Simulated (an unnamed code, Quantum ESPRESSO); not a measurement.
# CaSe (Fm-3m): third-order response, part 2 of 3

Which lines does CaSe (Fm-3m) show in Raman and infrared spectra?

Quantum ESPRESSO 8.0 development, patched; DFT LDA, scalar-relativistic, plane waves, PseudoDojo norm-conserving pseudopotentials.

So far. Step 2 (A probe with smearing): A gap of 1.9 eV opens on this mesh, so the crystal is taken as an insulator; the start stands at -3.2 GPa. Step 4 (Self-consistent run for the response): The cell stands at -0.004 GPa, close enough for phonons. The relaxed cell has a = 5.790 Å (conventional setting).

The database entry behind the starting cell differs from later determinations by our own check (0.1 to 0.3 % short, probably kX units), so it need not match the best structure at ambient conditions.

**5. Linear response at Γ**

At q = 0 one unit cell holds all displacements; symmetry groups them into irreducible representations that are solved one by one. The response to a field gives ε∞ and the Born charges, which polar modes need. Third-order response adds the Raman tensors.

The input, ph.in:

```
phonons
&INPUTPH
  prefix = 'x'
  outdir = './tmp'
  fildyn = 'g.dyn'
  tr2_ph = 1.0d-18
  epsil  = .true.
  lraman = .true.
  elop   = .true.
/
0.000000000000 0.000000000000 0.000000000000
```

Run with:

```console
$ OMP_NUM_THREADS=1 mpirun -n 4 ph.x -nk 4 -in ph.in > ph.out
```

The log of the run:

```text
[banners, grids, parts of the stress and lines that vanish by symmetry left out]
[banner, memory and clock lines left out]
Program PHONON v.8.0dev

     Dynamical matrices for q-points given in input
     (   1q-points):
       N         xq(1)         xq(2)         xq(3)
       1   0.000000000   0.000000000   0.000000000

     ./tmp/x.save/

     IMPORTANT: XC functional enforced from input :
     Exchange-correlation= PW
                           (   1   4   0   0   0   0   0)
     Any further DFT definition will be discarded
     Please, verify this is what you really want

     G-vector sticks info

     Reading collected, re-writing distributed wavefunctions in ./tmp/

     Number and degeneracy of irreps per q-point
       N         xq(1)         xq(2)         xq(3)   N irreps
       1   0.000000000   0.000000000   0.000000000       2
        3   3

     Calculation of q =    0.0000000   0.0000000   0.0000000

     phonons

     bravais-lattice index     =            2
     lattice parameter (alat)  =      10.9410  a.u.
     unit-cell volume          =     327.4239 (a.u.)^3
     number of atoms/cell      =            2
     number of atomic types    =            2
     kinetic-energy cut-off    =      86.0000  Ry
     charge density cut-off    =     344.0000  Ry
     convergence threshold     =      1.0E-18
     beta                      =       0.7000
     number of iterations used =            4
     Exchange-correlation= PW
                           (   1   4   0   0   0   0   0)

     celldm(1)=   10.94099  celldm(2)=    0.00000  celldm(3)=    0.00000
     celldm(4)=    0.00000  celldm(5)=    0.00000  celldm(6)=    0.00000

     crystal axes: (cart. coord. in units of alat)
               a(1) = ( -0.5000  0.0000  0.5000 )
               a(2) = (  0.0000  0.5000  0.5000 )
               a(3) = ( -0.5000  0.5000  0.0000 )

     reciprocal axes: (cart. coord. in units 2 pi/alat)
               b(1) = ( -1.0000 -1.0000  1.0000 )
               b(2) = (  1.0000  1.0000  1.0000 )
               b(3) = ( -1.0000  1.0000 -1.0000 )

     Atoms inside the unit cell:

     Cartesian axes

     site n.  atom      mass           positions (alat units)
        1  Ca     40.0780   tau(    1) = (    0.00000    0.00000    0.00000  )
        2  Se     78.9710   tau(    2) = (   -0.50000    0.50000    0.50000  )

     Computing dynamical matrix for
                    q = (   0.0000000   0.0000000   0.0000000 )

     49 Sym.Ops. (with q -> -q+G )

     G cutoff = 1043.0672  (  35341 G-vectors)     FFT grid: ( 45, 45, 45)
     number of k points=    29
                       cart. coord. in units 2pi/alat
        k(    1) = (   0.0000000   0.0000000   0.0000000), wk =   0.0039062
        k(    2) = (  -0.1250000   0.1250000  -0.1250000), wk =   0.0312500
        k(    3) = (  -0.2500000   0.2500000  -0.2500000), wk =   0.0312500
        [... further k-points left out ...]

     PseudoPot. # 1 for Ca read from file:
     ./pseudo/Ca.upf
     Pseudo is Norm-conserving + core correction, Zval = 10.0

     PseudoPot. # 2 for Se read from file:
     ./pseudo/Se.upf
     Pseudo is Norm-conserving + core correction, Zval = 16.0

     Mode symmetry, O_h (m-3m)  point group:

     Electric field:
     Dielectric constant
     Born effective charges as d Force / d E
     Raman tensor
     Electro-optic tensor

     Atomic displacements:
     There are    2 irreducible representations

     Representation     1      3 modes -  To be done

     Representation     2      3 modes -  To be done

     Alpha used in Ewald sum =   2.8000

     Electric Fields Calculation

     The passes end when |ddv_scf|^2 is under  6.1E-20 (on this mesh; tr2_ph alone asks  1.0E-18)

      iter #   1   av.it.:   7.4
      thresh= 1.000E-02 alpha_mix =  0.700 |ddv_scf|^2 =  9.145E-08

      [... iterations left out ...]
      iter #   9   av.it.:  14.0
      thresh= 5.306E-11 alpha_mix =  0.700 |ddv_scf|^2 =  1.073E-20

     End of electric fields calculation

          Dielectric constant in cartesian axis

          (       6.051057251       0.000000000       0.000000000 )
          (       0.000000000       6.051057251      -0.000000000 )
          (       0.000000000       0.000000000       6.051057251 )

          Effective charges (d Force / dE) in cartesian axis without acoustic sum rule applied (asr)

           atom    1  Ca    Mean Z*:        2.35452
      Ex  (        2.35452        0.00000        0.00000 )
      Ey  (        0.00000        2.35452       -0.00000 )
      Ez  (        0.00000        0.00000        2.35452 )
           atom    2  Se    Mean Z*:       -2.36013
      Ex  (       -2.36013        0.00000       -0.00000 )
      Ey  (        0.00000       -2.36013       -0.00000 )
      Ez  (        0.00000        0.00000       -2.36013 )

          Effective charges Sum: Mean:       -0.00561
             -0.00561        0.00000        0.00000
              0.00000       -0.00561        0.00000
              0.00000       -0.00000       -0.00561

          Effective charges (d Force / dE) in cartesian axis with asr applied:
           atom    1  Ca    Mean Z*:        2.35733
      E*x (        2.35733        0.00000        0.00000 )
      E*y (        0.00000        2.35733        0.00000 )
      E*z (        0.00000       -0.00000        2.35733 )
           atom    2  Se    Mean Z*:       -2.35733
      E*x (       -2.35733       -0.00000       -0.00000 )
      E*y (       -0.00000       -2.35733       -0.00000 )
      E*z (        0.00000        0.00000       -2.35733 )

     Calling punch_plot_e
     Writing on file  drho

     Computing Pc [DH,Drho] |psi>

     Derivative coefficient:  0.001000    Threshold: 1.00E-12
     Message from routine dhdrhopsi:
     some bands at k + dk did not converge to eth_ns: the Raman tensors may be inaccurate, compare with a run at another eth_ns or dek
     Non-scf  u_k: avg # of iterations = 24.9
     Non-scf Du_k: avg # of iterations = 36.6

          Dielectric constant from finite-differences

          (       6.051090617      -0.000000000      -0.000000000 )
          (      -0.000000000       6.051090617       0.000000000 )
          (      -0.000000000       0.000000000       6.051090617 )

              Electro-optic tensor is defined as
            the derivative of the dielectric tensor
              with respect to one electric field
                 units are Rydberg a.u.

            to obtain the static chi^2 multiply by 1/2

            to convert to pm/Volt multiply per 2.7502

          Electro-optic tensor in cartesian axis:

          (       0.000000000      -0.000000000       0.000000000 )
          (       0.000000000      -0.000000000       0.000000000 )
          (       0.000000000       0.000000000      -0.000000000 )

          (       0.000000000       0.000000000       0.000000000 )
          (       0.000000000       0.000000000       0.000000000 )
          (       0.000000000       0.000000000      -0.000000000 )

          (      -0.000000000      -0.000000000       0.000000000 )
          (      -0.000000000       0.000000000      -0.000000000 )
          (       0.000000000      -0.000000000       0.000000000 )

          Electro-optic tensor: contribution #   1

          (       0.000000000       0.000000000      -0.000000000 )
          (      -0.000000000      -0.000000000       0.000000000 )
          (      -0.000000000      -0.000000000      -0.000000000 )

          (      -0.000000000       0.000000000      -0.000000000 )
          (      -0.000000000      -0.000000000       0.000000000 )
          (      -0.000000000      -0.000000000      -0.000000000 )

          (       0.000000000      -0.000000000       0.000000000 )
          (       0.000000000      -0.000000000       0.000000000 )
          (      -0.000000000      -0.000000000      -0.000000000 )

          Electro-optic tensor: contribution #   2

          (       0.000000000      -0.000000000       0.000000000 )
          (      -0.000000000      -0.000000000      -0.000000000 )
          (       0.000000000       0.000000000       0.000000000 )

          (       0.000000000       0.000000000       0.000000000 )
          (       0.000000000       0.000000000      -0.000000000 )
          (       0.000000000       0.000000000       0.000000000 )

          (      -0.000000000      -0.000000000      -0.000000000 )
          (       0.000000000      -0.000000000      -0.000000000 )
          (      -0.000000000      -0.000000000      -0.000000000 )

     Computing Second order response

      iter #   1   av.it.:  10.3
      thresh= 1.000E-02 alpha_mix =  0.700 |ddv_scf|^2 =  1.974E-07

      [... iterations left out ...]
      iter #  11   av.it.:  14.4
      thresh= 2.120E-11 alpha_mix =  0.700 |ddv_scf|^2 =  2.681E-22

          Raman tensor (au^-1) in cartesian axis

           atom      1
          (      -0.000000000      -0.000000000       0.000000000 )
          (      -0.000000000      -0.000000000       0.000000000 )
          (       0.000000000       0.000000000       0.000000000 )

          (      -0.000000000       0.000000000       0.000000000 )
          (       0.000000000       0.000000000       0.000000000 )
          (       0.000000000       0.000000000       0.000000000 )

          (      -0.000000000      -0.000000000       0.000000000 )
          (      -0.000000000      -0.000000000      -0.000000000 )
          (       0.000000000       0.000000000       0.000000000 )

           atom      2
          (       0.000000000      -0.000000000      -0.000000000 )
          (      -0.000000000      -0.000000000       0.000000000 )
          (       0.000000000      -0.000000000       0.000000000 )

          (       0.000000000       0.000000000      -0.000000000 )
          (      -0.000000000      -0.000000000       0.000000000 )
          (       0.000000000       0.000000000      -0.000000000 )

          (      -0.000000000      -0.000000000      -0.000000000 )
          (       0.000000000       0.000000000      -0.000000000 )
          (      -0.000000000      -0.000000000       0.000000000 )

     Raman tensor (A^2)

     atom #    1    pol.  1
     -0.193131496261E-20     -0.386262992523E-21      0.154505197009E-20
     -0.386262992523E-21     -0.901280315886E-21      0.772525985045E-21
      0.515017323363E-21      0.772525985045E-21      0.115878897757E-20
     atom #    1    pol.  2
     -0.386262992523E-21      0.128754330841E-21      0.154505197009E-20
      0.115878897757E-20      0.643771654204E-21      0.180256063177E-20
[...]
atom #    1    pol.  3
[...]
atom #    2    pol.  1
[...]
atom #    2    pol.  2
[...]
atom #    2    pol.  3
[...]
-0.324460913719E-19     -0.187981323028E-19      0.515017323363E-20

     Representation #   1 modes #   1   2   3

     Self-consistent Calculation

     The passes end when |ddv_scf|^2 is under  6.1E-20 (on this mesh; tr2_ph alone asks  1.0E-18)

      iter #   1   av.it.:   9.7
      thresh= 1.000E-02 alpha_mix =  0.700 |ddv_scf|^2 =  4.814E-06

      [... iterations left out ...]
      iter #  10   av.it.:  14.8
      thresh= 4.176E-11 alpha_mix =  0.700 |ddv_scf|^2 =  2.201E-21

     End of self-consistent calculation

     Convergence has been achieved

     Representation #   2 modes #   4   5   6

     Self-consistent Calculation

     The passes end when |ddv_scf|^2 is under  6.1E-20 (on this mesh; tr2_ph alone asks  1.0E-18)

      iter #   1   av.it.:   7.5
      thresh= 1.000E-02 alpha_mix =  0.700 |ddv_scf|^2 =  8.608E-07

      [... iterations left out ...]
      iter #   9   av.it.:  14.3
      thresh= 1.368E-10 alpha_mix =  0.700 |ddv_scf|^2 =  6.538E-21

     End of self-consistent calculation

     Convergence has been achieved

     Number of q in the star =    1
     List of q in the star:
          1   0.000000000   0.000000000   0.000000000

          Dielectric constant in cartesian axis

          (       6.051057251       0.000000000       0.000000000 )
          (       0.000000000       6.051057251      -0.000000000 )
          (       0.000000000       0.000000000       6.051057251 )

          Effective charges (d Force / dE) in cartesian axis without acoustic sum rule applied (asr)

           atom    1  Ca    Mean Z*:        2.35452
      Ex  (        2.35452        0.00000        0.00000 )
      Ey  (        0.00000        2.35452       -0.00000 )
      Ez  (        0.00000        0.00000        2.35452 )
           atom    2  Se    Mean Z*:       -2.36013
      Ex  (       -2.36013        0.00000       -0.00000 )
      Ey  (        0.00000       -2.36013       -0.00000 )
      Ez  (        0.00000        0.00000       -2.36013 )

          Effective charges Sum: Mean:       -0.00561
             -0.00561        0.00000        0.00000
              0.00000       -0.00561        0.00000
              0.00000       -0.00000       -0.00561

          Effective charges (d Force / dE) in cartesian axis with asr applied:
           atom    1  Ca    Mean Z*:        2.35733
      E*x (        2.35733        0.00000        0.00000 )
      E*y (        0.00000        2.35733        0.00000 )
      E*z (        0.00000       -0.00000        2.35733 )
           atom    2  Se    Mean Z*:       -2.35733
      E*x (       -2.35733       -0.00000       -0.00000 )
      E*y (       -0.00000       -2.35733       -0.00000 )
      E*z (        0.00000        0.00000       -2.35733 )

     Diagonalizing the dynamical matrix

     q = (    0.000000000   0.000000000   0.000000000 )

 **************************************************************************
     freq (    1) =       0.055667 [THz] =       1.856854 [cm-1]
     freq (    2) =       0.055667 [THz] =       1.856854 [cm-1]
     freq (    3) =       0.055667 [THz] =       1.856854 [cm-1]
     freq (    4) =       5.742421 [THz] =     191.546541 [cm-1]
     freq (    5) =       5.742421 [THz] =     191.546541 [cm-1]
     freq (    6) =       5.742421 [THz] =     191.546541 [cm-1]
 **************************************************************************

     Mode symmetry, O_h (m-3m)  point group:

     freq (   1-   3) =          1.9  [cm-1]   --> T_1u G_15  G_4- I
     freq (   4-   6) =        191.5  [cm-1]   --> T_1u G_15  G_4- I
```

This step gave:

```
miss of the charge sum rule                                       : 0.005610 e
largest acoustic frequency at the zone centre before the sum rule : 1.86 cm⁻¹
highest optical zone-centre mode (no LO-TO term)                  : 191.6 cm⁻¹
lowest optical zone-centre mode                                   : 191.6 cm⁻¹
mean high-frequency dielectric constant                           : 6.051
largest Born charge in size (third of the trace)                  : 2.360 e
```

Born charge (rows field, columns displacement), before the sum rule (e), principal values of the symmetric part by kind of site:

```
atom  atoms with these values    low  middle   high   mean
 Ca1                        1   2.35    2.35   2.35   2.35
 Se2                        1  -2.36   -2.36  -2.36  -2.36
```

In full for Ca1:

```
2.35 0.00 0.00
0.00 2.35 0.00
0.00 0.00 2.35
```

High-frequency dielectric tensor:

```
6.05 0.00 0.00
0.00 6.05 0.00
0.00 0.00 6.05
```

The acoustic modes at Γ come out as far as 1.9 cm⁻¹ from zero, where they should vanish, a small numerical error; the Born charges miss their sum rule by 0.0056 e, which is good.

**6. Zone-centre analysis**

A rigid shift of the crystal must cost nothing, but grids and finite bases break this; the acoustic sum rule is imposed before the matrix is diagonalised again. With Born charges the intensities follow, and the static dielectric tensor.

The input, dynmat.in:

```
&INPUT
  fildyn = 'g.dyn'
  asr    = 'simple'
  fileig = 'dynmat.eig'
  lperm  = .true.
/
```

Run with:

```console
$ dynmat.x -in dynmat.in > dynmat.out
```

The log of the run:

```text
[banner, memory and clock lines left out]
Program DYNMAT v.8.0dev

     Reading Dynamical Matrix from file g.dyn
     ...Force constants read
     ...epsilon and Z* read
     ...Raman cross sections read
     A direction for q was not specified:TO-LO splitting will be absent

     Polarizability (A^3 units)
     multiply by 0.372622 for Clausius-Mossotti correction (not under assume_isolated = 'mt')
        19.502316    0.000000    0.000000
         0.000000   19.502316    0.000000
         0.000000   -0.000000   19.502316

     IR activities are in (D/A)^2/amu units

# mode   [cm-1]    [THz]      IR
    1     -0.00   -0.0000    0.0000
    2     -0.00   -0.0000    0.0000
    3     -0.00   -0.0000    0.0000
    4    191.55    5.7425    4.8224
    5    191.55    5.7425    4.8224
    6    191.55    5.7425    4.8224

Electronic dielectric permittivity tensor (relative, adimensional)
         6.051057    0.000000    0.000000
         0.000000    6.051057    0.000000
         0.000000   -0.000000    6.051057

 ... with zone-center polar mode contributions
        11.828636    0.000000    0.000000
         0.000000   11.828636    0.000000
         0.000000    0.000000   11.828636
```

Read from the output:

| Item | Value |
| --- | --- |
| mean static dielectric constant | 11.83 |

Unit eigenvectors of the mass-weighted matrix after the sum rule; no LO-TO term. The modes at Γ (shares of kinetic energy by element, %):

```
mode  frequency (cm⁻¹)  symmetry  Ca %  Se %
   1               0.0  acoustic    34    66
   2               0.0  acoustic    34    66
   3               0.0  acoustic    34    66
   4             191.6       T1u    66    34
   5             191.6       T1u    66    34
   6             191.6       T1u    66    34
```

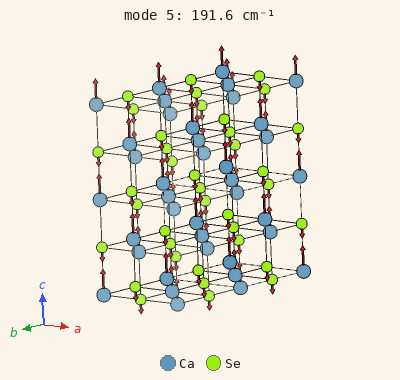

Displacement patterns of mode 5 at Γ; arrows are exaggerated. 1×2×2 conventional cells are drawn. Some periodic images of atoms are drawn too.

Degenerate modes summed, no LO-TO term. Lines of the infrared spectrum (strongest = 100):

```
position (cm⁻¹)  lines merged  label  IR intensity, relative
            192             3    T1u                     100
```

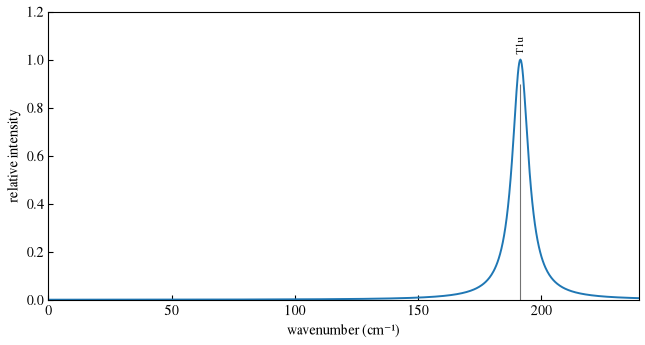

The infrared spectrum, broadened with Lorentzians of width 8 cm⁻¹; bars mark the lines.

Static dielectric tensor (ions relaxed, fixed cell):

```
11.83  0.00  0.00
 0.00 11.83  0.00
 0.00  0.00 11.83
```

The rule moves no optical mode by more than 0.1 cm⁻¹.

**7. Sum rules set otherwise: a sum rule for molecules or wires on a crystal**

This rule also removes rotations, which suits wires and not a crystal; it is tried to see the harm.

The input, dynmat.in:

```
&INPUT
  fildyn = 'g.dyn'
  asr    = 'one-dim'
  fileig = 'dynmat.eig'
  lperm  = .true.
/
```

Run with:

```console
$ dynmat.x -in dynmat.in > dynmat.out
```

The log of the run:

```text
[banner, memory and clock lines left out]
Program DYNMAT v.8.0dev

     Reading Dynamical Matrix from file g.dyn
     ...Force constants read
     ...epsilon and Z* read
     ...Raman cross sections read
asr rotation axis in 1D system=    3
     For the rotational sum rules    1 atoms are taken in another cell, next to their neighbours
     Acoustic Sum Rule: || Z*(ASR) - Z*(orig)|| =    6.868007E-03
     Acoustic Sum Rule: ||dyn(ASR) - dyn(orig)||=    7.685771E-05
     Message from routine dynmat:
     WARNING: the charges keep any dipole. Ignore the strengths of the modes set to zero; with q typed a rigid rotation may get a frequency
     A direction for q was not specified:TO-LO splitting will be absent

     Polarizability (A^3 units)
     multiply by 0.372622 for Clausius-Mossotti correction (not under assume_isolated = 'mt')
        19.502316    0.000000    0.000000
         0.000000   19.502316    0.000000
         0.000000   -0.000000   19.502316

     IR activities are in (D/A)^2/amu units

# mode   [cm-1]    [THz]      IR
    1      0.00    0.0000    0.0000
    2      0.00    0.0000    0.0000
    3      0.00    0.0000    0.0000
    4    191.56    5.7428    4.8224
    5    191.56    5.7428    4.8224
    6    191.56    5.7428    4.8224

Electronic dielectric permittivity tensor (relative, adimensional)
         6.051057    0.000000    0.000000
         0.000000    6.051057    0.000000
         0.000000   -0.000000    6.051057

 ... with zone-center polar mode contributions
        11.828028    0.000000    0.000000
         0.000000   11.828028    0.000000
         0.000000    0.000000   11.828028
```

The program raised no error, yet the settings are not those of a careful run.

The fault: a sum rule for molecules or wires on a crystal; here no optical mode moves by more than 0.1 cm⁻¹.

Zone-centre frequencies as printed; negative means imaginary. Modes:

```
mode  frequency (cm⁻¹)
   1                 0
   2                 0
   3                 0
   4             191.6
   5             191.6
   6             191.6
```

[end of part 2 of 3]

[Host names and launcher messages were left out of these logs when they were recorded.]

[Logs are printed without paths, hosts, clocks, repeated set-up lines and the standing remarks that a program may print on its own settings, such as how far it seeks lower states.]

[Hosts, paths, dates, database ids (printed as entryN), source tags and the programs' standing remarks are cut or masked in the printed files.]
